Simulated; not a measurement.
# BaScO$_{2}$F (charge +0.1): single-point calculation

System: BaScO$_{2}$F (P4/mmm, 5 atoms in the cell, total charge +0.1).
Method: DFT PBE, scalar-relativistic, plane waves, PAW, no spin polarisation.

The structure derives from a Materials Project entry. Figures and captions count atoms from 1; the log counts them from 0 in places.

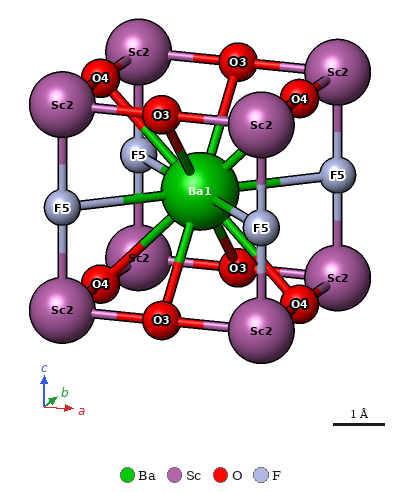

Fig. 1: The input geometry (ball-and-stick view of the cell of the calculation, seen slightly off an axis; atoms are numbered from 1 in the order of the input).

**Input**
```yaml
crystal:
  lattice:
    - [4.206947, 0.0, 0.0]
    - [0.0, 4.206947, 0.0]
    - [0.0, 0.0, 4.211413]
  atoms:
    - { symbol: Ba, position: [0.5, 0.5, 0.5] }
    - { symbol: Sc, position: [0.0, 0.0, 0.0] }
    - { symbol: O, position: [0.5, 0.0, 0.0] }
    - { symbol: O, position: [0.0, 0.5, 0.0] }
    - { symbol: F, position: [0.0, 0.0, 0.5] }
total_charge: 0.1
basis:
  ecutwfc: 500
  fft_grid_basis: typed
kpoints:
  mp_grid: { grid: [6, 6, 6] }
hamiltonian:
  xc: pbe
scf:
  occupations: { method: gaussian, width: 0.05 }
output:
  forces: true
  stress: true
  eigenvalues: true
  bader: true
  write_density: true
  volumetric_format: npy
```

Launch command:
```bash
dft run input.yaml --threads 2 --pin off --max-ram 4096MiB --backend cpu --events-out ev --progress --plain --runs-dir out
```

**The program's output**
```
Engine: dft, aarch64-unknown-linux-gnu
Pseudopotentials: kind: paw
Pseudopotential: Ba, paw, valence charge 10, recommended cutoff 420 eV (normal), Ba.paw
Pseudopotential: Sc, paw, valence charge 11, recommended cutoff 420 eV (normal), Sc.paw
Pseudopotential: O, paw, valence charge 6, recommended cutoff 420 eV (normal), O.paw
Pseudopotential: F, paw, valence charge 7, recommended cutoff 420 eV (normal), F.paw
Functional definition: PBE
  parameter kappa = 0.804
  parameter beta = 0.06672455060314922
  exchange = pbe_x(kappa = kappa, mu = beta*pi^2/3)
  correlation = pbe_c(beta = beta)
Crystal: 5 atoms, lattice volume = 74.535 Å³
Basis set: ecut = 500 eV, 1863 PW (Γ), exchange–correlation on 64×64×64 points (8 copies of the dense FFT grid, shifted against one another)
Bands: 25, of which v1, the nominal top of the filled ones, is band 20 counted from 1 (19 counted from 0)
Symmetry: 16 space group operations
Space group: P4/mmm (ITA 123), of the structure as read, at distance tolerance 4.2e-5 Å
k-points: 40 of 216
Non-local potential: Ba, projectors of the file, l = 0: 3, l = 1: 2, l = 2: 2, l = 3: 2
Non-local potential: Sc, projectors of the file, l = 0: 3, l = 1: 2, l = 2: 3, l = 3: 1
Non-local potential: O, projectors of the file, l = 0: 2, l = 1: 2, l = 2: 1
Non-local potential: F, projectors of the file, l = 0: 2, l = 1: 2, l = 2: 1
PAW form: soft (Blöchl's): semilocal exchange-correlation on the pseudo side does not see the compensation charge
PAW one-centre angular grid: Ba, 194 points (default); XC on 64 Gauss nodes
PAW one-centre angular grid: Sc, 590 points (default); XC on 64 Gauss nodes
PAW one-centre angular grid: O, 110 points (default); XC on 64 Gauss nodes
PAW one-centre angular grid: F, 110 points (default); XC on 64 Gauss nodes
Initial density: superposition of atomic densities (neutral atoms scaled as one to the charged cell's electrons: chi_scale 0, normalization atom), corrected by the library's trained network
Initial wavefunctions: pseudopotential atomic-orbital guess
Functional: x = pbe(κ = 0.804, μ = 0.2195149727645171), c = pbe(β = 0.06672455060314922)
SCF iter   1: F=—  HF=-10038.733420 eV  |F-HF|=—  |Δ(HF+E_count)|=         —  Δρ=8.36e-3  dr2=3.52e-2  ethr=1.77e-3  ⟨swp⟩=7.0  Hψ=5324  notcnv=0
preconditioner: auto → Resta (q_TF=auto, 2.458 Å⁻¹)  ε∞=4.9  [insulator: Δε(μ)=0.161 eV  Ē_g=11.465 eV  σ=0.050 eV  W_gap=0.73  n_scr=18 (ndim 8)  ℏωp=22.7 eV  f_vac=0.000  D(μ)=1.70/eV (n_scr^D=6)  ε∞_Penn≈4.9]
SCF iter   2: F=—  HF=-10038.723705 eV  |F-HF|=—  |Δ(HF+E_count)|=   9.71e-3  Δρ=3.23e-3  dr2=4.21e-3  ethr=8.81e-5  ⟨swp⟩=2.0  Hψ=2081  notcnv=0  defer=32
SCF iter   3: F=—  HF=-10038.722798 eV  |F-HF|=—  |Δ(HF+E_count)|=   9.07e-4  Δρ=1.44e-3  dr2=1.27e-3  ethr=1.05e-5  ⟨swp⟩=2.2  Hψ=1217  notcnv=0
automatic band count: iteration 3 solves 24 bands in place of 25: the levels show a gap, and the empty bands left out lie too high to hold charge; the band table lists the bands solved (type scf.n_extra_bands for more)
SCF iter   4: F=—  HF=-10038.722428 eV  |F-HF|=—  |Δ(HF+E_count)|=   3.70e-4  Δρ=2.92e-4  dr2=8.54e-5  ethr=3.18e-6  ⟨swp⟩=2.2  Hψ=1499  notcnv=0
SCF iter   5: F=—  HF=-10038.721734 eV  |F-HF|=—  |Δ(HF+E_count)|=   6.94e-4  Δρ=2.36e-4  dr2=3.70e-5  ethr=2.14e-7  ⟨swp⟩=2.0  Hψ=1711  notcnv=0
SCF iter   6: F=—  HF=-10038.721729 eV  |F-HF|=—  |Δ(HF+E_count)|=   5.30e-6  Δρ=8.13e-5  dr2=4.32e-6  ethr=9.27e-8  ⟨swp⟩=2.0  Hψ=1516  notcnv=0
SCF iter   7: F=—  HF=-10038.721729 eV  |F-HF|=—  |Δ(HF+E_count)|=   9.52e-8  Δρ=1.61e-5  dr2=2.29e-7  ethr=1.08e-8  ⟨swp⟩=2.0  Hψ=1211  notcnv=0
SCF iter   8: F=-10038.721729 eV  HF=-10038.721729 eV  |F-HF|=4.55e-9  |Δ(HF+E_count)|=   1.04e-7  Δρ=2.69e-6  dr2=6.52e-9  ethr=2.51e-10  ⟨swp⟩=5.2  Hψ=4085  notcnv=0
SCF 1 converged in 8 iterations: F = -10038.721729 eV  dr2 = 6.52e-9
  greatest PAW one-centre occupation: 0.998 electrons in one spin orbital (limit 2), on the Sc atom at site 1 (counted from 0), in its partial waves of l = 0
SCF converged after 8 iterations
Free energy (F): -10038.721729 eV
Harris-Foulkes:  -10038.721729 eV  (|F-HF|=4.55e-9)
Internal energy: -10038.719601 eV  (E = F + TS)
E sigma→0 (E₀):  -10038.720665 eV
Entropy (-TS):   -0.002128 eV (-0.426 meV/atom)
Fermi energy:    8.842942 eV
--- Per-component energies (eV) ---
  E_band       = -179.334348
  E_kinetic    = 987.236235
  E_local      = -2340.972438  (includes V_loc(G=0)·N_el)
  E_nonlocal   = 304.536793
  E_hartree    = 857.717935
  E_xc         = -502.881116
  E_vxc        = -559.421677  (∫ρ·V_xc dr)
  E_paw        = -6695.886160  (= ΣΔE_a)
  E_vpaw       = -286.153433  (= ΣTr[D̂ρ^β])
  E_aug_tail   = 0.003081  (compensation charges beyond the density's cutoff)
  E_ewald      = -2648.473931
  E_smearing   = -0.002128  (= −TS)
  E_closure    = -0.000000  (closes the sum)
  E_deformation_potential = 1.884128  (in the stress; not in F)
  Σ components = -10038.721729   (vs F -10038.721729, Δ=0.00e0)
--- Forces (eV/Å), atoms counted from 1 ---
  atom   1  Ba     0.00000000     0.00000000     0.00000000
  atom   2  Sc     0.00000000     0.00000000     0.00000000
  atom   3  O      0.00000000    -0.00000000     0.00000000
  atom   4  O      0.00000000    -0.00000000     0.00000000
  atom   5  F     -0.00000000     0.00000000     0.00000000
  max |Σ_I F_I| component: 1.79e-29 eV/Å
--- Stress (GPa, compression-positive) ---
       -0.114799       0.000000       0.000000
        0.000000      -0.114799       0.000000
        0.000000       0.000000       1.010210
  P = ⅓ Tr σ = 0.2602 GPa (2.602 kbar)
--- Band table (eV; the first three rows and the last of 40) ---
  k-point 0: bands = ["-38.9389", "-17.8354", "-17.5097", "-17.5097", "-17.0197", "-14.8979", "-7.1387", "-6.7664", "-2.1897", "-2.1897", "-1.9693", "3.5984", "3.9228", "3.9228", "7.4319", "7.4319", "7.9829", "7.9939", "8.6904", "8.6904", "12.2389", "12.2389", "12.4436", "12.6463"]
  k-point 1: bands = ["-38.9381", "-17.9817", "-17.5088", "-17.5088", "-16.9829", "-14.7084", "-7.2112", "-6.7605", "-2.1723", "-2.1723", "-1.9074", "3.3020", "3.8885", "3.8885", "7.2808", "7.2808", "7.6803", "7.7721", "8.6504", "8.6504", "12.5089", "12.5089", "12.5188", "13.0729"]
  k-point 2: bands = ["-38.9367", "-18.2208", "-17.5070", "-17.5070", "-16.9327", "-14.3549", "-7.3524", "-6.7486", "-2.1371", "-2.1371", "-1.7860", "2.7429", "3.8213", "3.8213", "6.9993", "6.9993", "7.1689", "7.4133", "8.5883", "8.5883", "12.6874", "13.0324", "13.0324", "13.9960"]
  k-point 39: bands = ["-38.9331", "-18.2870", "-17.6033", "-17.6033", "-16.8623", "-14.2193", "-6.4513", "-6.4513", "-2.6443", "-2.6443", "-2.3525", "2.4244", "3.8492", "3.8492", "5.7699", "6.2730", "6.8127", "7.8261", "7.8261", "9.0381", "13.6013", "14.3447", "14.3447", "14.6088"]
--- Bader charges: 5 sites ---
  site symbol  charge [e]  shift [e]
     0     Ba      1.5706     0.0000
     1     Sc      2.0382     0.0008
     2      O     -1.3448     0.0004
     3      O     -1.3448     0.0004
     4      F     -0.8193     0.0001
  estimated error of the sums over rays = 3.1e-4 e
```

**Summary**

- outcome: converged
- space group (tolerance 0.01 Å): P4/mmm (123)
- electrons treated: 39.900
- free energy: −10038.7217 eV
- Fermi energy: 8.843 eV
- gap on the k-point mesh: none (metallic)
- pressure: 0.26 GPa
- largest force (length of the vector): under 0.001 eV/Å
- hardware: 2 threads of Arm Neoverse N1, 24 GiB of memory available, shared host
- wall time: 30 s (CPU time 59 s)
- peak memory: 0.42 GiB
